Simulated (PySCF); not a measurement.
## A series of single points on Ir

System: Ir (1 atom in the cell).
Method: Kohn-Sham DFT of a periodic cell in Gaussian orbitals, PBE, DZVP-MOLOPT-SR/GTH-PBE, no spin polarisation (PySCF 2.14.0).

The 7 runs differ only in the geometry, by an even scaling of the cell at fixed fractional positions. The structure derives from an entry of the Crystallography Open Database.

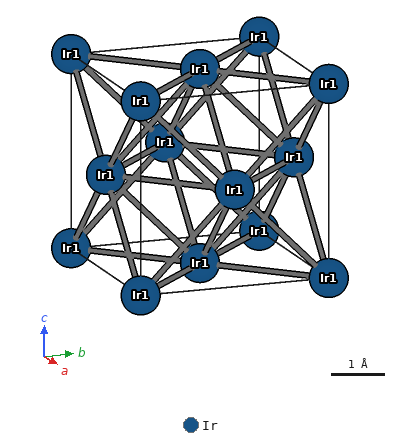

Figure 1. The structure of run 4 (ball-and-stick view of the cell 4 times as large as that of the calculation, set on its symmetry axes, seen slightly off an axis; atoms are numbered from 1 in the order of the input). An atom can appear more than once, as a periodic image.

### Input of run 4
```python
import json
import numpy as np
from pyscf.pbc import gto, scf, dft, df
from pyscf.pbc.tools import pyscf_ase
from ase.io import read

atoms = read('POSCAR')
cell = pyscf_ase.cell_from_ase(atoms)
cell.basis = 'DZVP-MOLOPT-SR-GTH-q17'
cell.pseudo = 'GTH-PBE-q17'
cell.ke_cutoff = 101  # hartree
cell.exp_to_discard = 0.02
cell.precision = 1e-08
cell.max_memory = 5880  # MB
cell.verbose = 4
cell.build()

res = {}
kpts = cell.make_kpts([4, 4, 4])
mf = dft.KRKS(cell, kpts, xc='pbe')
mf = mf.multigrid_numint()
mf = mf.smearing(sigma=0.00183747, method='fermi')  # hartree
mf.conv_tol = 1e-07
mf.max_cycle = 60

atoms.calc = pyscf_ase.PySCF(method=mf)
print('ASE energy = %.8f eV' % atoms.get_potential_energy())
mf = atoms.calc.method_scan
res.update(converged=bool(mf.converged), e_tot=mf.e_tot, nelec=cell.nelectron, nao=cell.nao, mesh=list(map(int, cell.mesh)), a=cell.lattice_vectors().tolist(), coords=cell.atom_coords().tolist(),
           mo_energy=[np.real(x).tolist() for x in mf.mo_energy], mo_occ=[np.real(x).tolist() for x in mf.mo_occ])
res.update(e_free=mf.e_free, e_zero=mf.e_zero)
res.update(kpts=cell.get_scaled_kpts(kpts).tolist())
res['parts'] = {k: float(np.real(v)) for k, v in mf.scf_summary.items() if np.isscalar(v)}
json.dump(res, open('results.json', 'w'))
if not mf.converged:
    raise SystemExit('SCF not converged')

print('levels (eV)')
for i, kp in enumerate(res['kpts'][:40]):
    print('k %7.4f %7.4f %7.4f  ' % tuple(kp), ' '.join('%.3f' % (x * 27.211386) for x in res['mo_energy'][i][:14]))

# Mulliken populations
dm, s = np.asarray(mf.make_rdm1()), np.asarray(mf.get_ovlp())
sites = cell.aoslice_by_atom()[:, 2:]
tot = np.einsum('kij,kji->i', dm, s).real / len(kpts)
res['mulliken'] = [cell.atom_charge(i) - tot[a0:a1].sum() for i, (a0, a1) in enumerate(sites)]
print('Mulliken charges', np.round(res['mulliken'], 5))
res['done'] = True
json.dump(res, open('results.json', 'w'))
```

### File POSCAR of run 4
```
Ir
1.0
    0.0000000000      1.9156000000      1.9156000000
    1.9156000000      0.0000000000      1.9156000000
    1.9156000000      1.9156000000      0.0000000000
Ir
1
Direct
    0.0000000000      0.0000000000      0.0000000000
```

Command:
```bash
OMP_NUM_THREADS=4 python -u run.py > log
```

Lattice vectors (Å) and fractional positions of run 4:
```
   0.000000    1.915600    1.915600
   1.915600    0.000000    1.915600
   1.915600    1.915600    0.000000
Ir  0.000000  0.000000  0.000000
```

Run 2 differs from it as follows:
```diff
-    0.0000000000      1.9156000000      1.9156000000
-    1.9156000000      0.0000000000      1.9156000000
-    1.9156000000      1.9156000000      0.0000000000
+    0.0000000000      1.8897103398      1.8897103398
+    1.8897103398      0.0000000000      1.8897103398
+    1.8897103398      1.8897103398      0.0000000000
```

### Results, with one run withheld

| run | volume per atom (Å³) | free energy per atom, from the lowest run given (meV) |
| --- | --- | --- |
| 1 | 13.215 | 62.44 |
| 2 | 13.496 | ? |
| 3 | 13.778 | 5.39 |
| 4 | 14.059 | 0.00 |
| 5 | 14.340 | 7.75 |
| 6 | 14.621 | 27.14 |
| 7 | 14.902 | 56.85 |

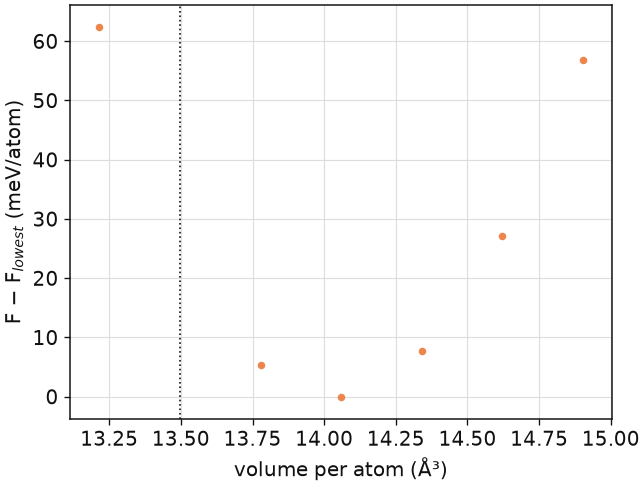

Figure 2. Free energy per atom of the runs given; the dotted line marks run 2.

What should run 2 give?

A cubic polynomial in V^(−2/3) (the Birch–Murnaghan form), fitted to the 6 runs given, misses them by at most 0.01 meV per atom. With x = V^(−2/3) − 0.17106 Å⁻², it reads F = 0.86485 − 2161.9 x + 1.2496e+06 x² + 3.3831e+06 x³ (meV per atom). At run 2 it gives 25.61 meV per atom, and the run itself gives 25.58. The fit has its minimum at 14.028 Å³ per atom, where V d²F/dV² gives 378 GPa: the bulk modulus at this level, since symmetry fixes the shape and the positions.

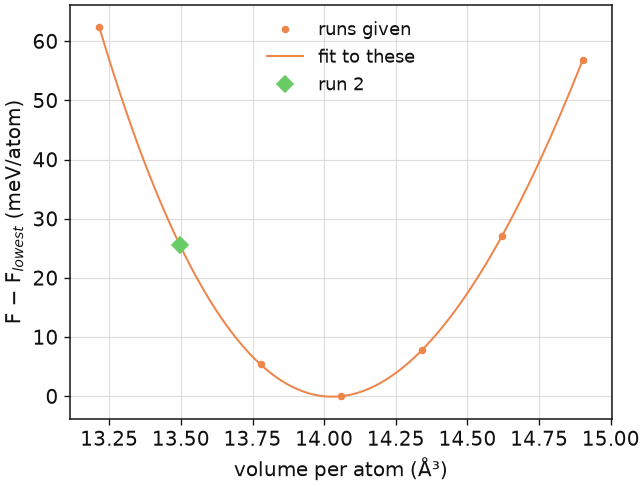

Figure 3. The fit and the withheld run.

### Output, shortened to warnings, some set-up lines, iterations and results (run 2)
```
[...]
cycle= 1 E= -105.392123636747  delta_E= -0.0174  |g|= 3.62  |ddm|= 39.7
cycle= 2 E= -105.395841574828  delta_E= -0.00372  |g|= 3.48  |ddm|=   44
cycle= 3 E= -105.493600880802  delta_E= -0.0978  |g|= 0.0472  |ddm|=   19
cycle= 4 E= -105.49361452396  delta_E= -1.36e-05  |g|= 0.00492  |ddm|= 0.291
cycle= 5 E= -105.493614724329  delta_E= -2e-07  |g|= 0.000126  |ddm|= 0.031
cycle= 6 E= -105.493614724432  delta_E= -1.04e-10  |g|= 1.34e-06  |ddm|= 0.000833
    sigma = 0.00183747  Optimized mu = 1.00751308639  entropy = 0.119353681597
nelec by numeric integration = 16.999999999999954
    Total E(T) = -105.493614724433  Free energy = -105.493834033242  E0 = -105.493724378838
Extra cycle  E= -105.493614724433  delta_E= -5.68e-13  |g|= 1.09e-06  |ddm|= 1.55e-05
converged SCF energy = -105.493614724433
ASE energy = -2870.62747291 eV
levels (eV)
k  0.0000  0.0000  0.0000   -65.198 -22.988 -22.988 -22.988 16.038 23.527 23.527 23.527 26.437 26.437 42.182 48.613 48.613 48.613
k  0.0000  0.0000  0.2500   -65.158 -23.454 -23.052 -23.052 18.330 22.942 23.991 23.991 26.595 26.595 42.369 45.893 54.946 54.946
k  0.0000  0.0000  0.5000   -65.117 -23.901 -23.117 -23.117 19.045 23.402 23.402 26.791 28.708 28.708 35.498 42.810 48.081 48.081
k  0.0000  0.0000  0.7500   -65.158 -23.454 -23.052 -23.052 18.330 22.942 23.991 23.991 26.595 26.595 42.369 45.893 54.946 54.946
k -0.0000  0.2500  0.0000   -65.158 -23.454 -23.052 -23.052 18.330 22.942 23.991 23.991 26.595 26.595 42.369 45.893 54.946 54.946
k  0.0000  0.2500  0.2500   -65.144 -23.435 -23.159 -23.159 19.129 21.360 24.387 25.662 25.662 27.450 48.019 48.019 49.046 51.452
k  0.0000  0.2500  0.5000   -65.103 -23.748 -23.357 -23.222 20.279 21.671 23.711 25.556 28.885 31.791 36.274 43.827 45.629 49.945
k  0.0000  0.2500  0.7500   -65.117 -23.646 -23.378 -23.117 20.936 22.331 22.735 25.052 26.203 30.787 39.860 42.906 47.741 53.702
k -0.0000  0.5000  0.0000   -65.117 -23.901 -23.117 -23.117 19.045 23.402 23.402 26.791 28.708 28.708 35.498 42.810 48.081 48.081
k -0.0000  0.5000  0.2500   -65.103 -23.748 -23.357 -23.222 20.279 21.671 23.711 25.556 28.885 31.791 36.274 43.827 45.629 49.945
k  0.0000  0.5000  0.5000   -65.090 -23.850 -23.327 -23.327 19.167 19.788 28.663 29.342 29.342 29.471 38.894 40.445 40.445 52.143
k  0.0000  0.5000  0.7500   -65.103 -23.748 -23.357 -23.222 20.279 21.671 23.711 25.556 28.885 31.791 36.274 43.827 45.629 49.945
k -0.0000  0.7500  0.0000   -65.158 -23.454 -23.052 -23.052 18.330 22.942 23.991 23.991 26.595 26.595 42.369 45.893 54.946 54.946
k -0.0000  0.7500  0.2500   -65.117 -23.646 -23.378 -23.117 20.936 22.331 22.735 25.052 26.203 30.787 39.860 42.906 47.741 53.702
k -0.0000  0.7500  0.5000   -65.103 -23.748 -23.357 -23.222 20.279 21.671 23.711 25.556 28.885 31.791 36.274 43.827 45.629 49.945
k  0.0000  0.7500  0.7500   -65.144 -23.435 -23.159 -23.159 19.129 21.360 24.387 25.662 25.662 27.450 48.019 48.019 49.046 51.452
k  0.2500 -0.0000 -0.0000   -65.158 -23.454 -23.052 -23.052 18.330 22.942 23.991 23.991 26.595 26.595 42.369 45.893 54.946 54.946
[...]
```

Notes: Points of doubt noted for this run: coarse mesh. Spin–orbit coupling is left out, which matters for Ir. The k-point mesh is coarse for a cell of this size, so the results may not be converged.

Timing: 7 timed runs behind this took 29 to 34 s of wall time each (median 30 s), on 4 threads of AMD EPYC 7R43 (Zen 3). The hosts were shared with other jobs, which can slow a run.
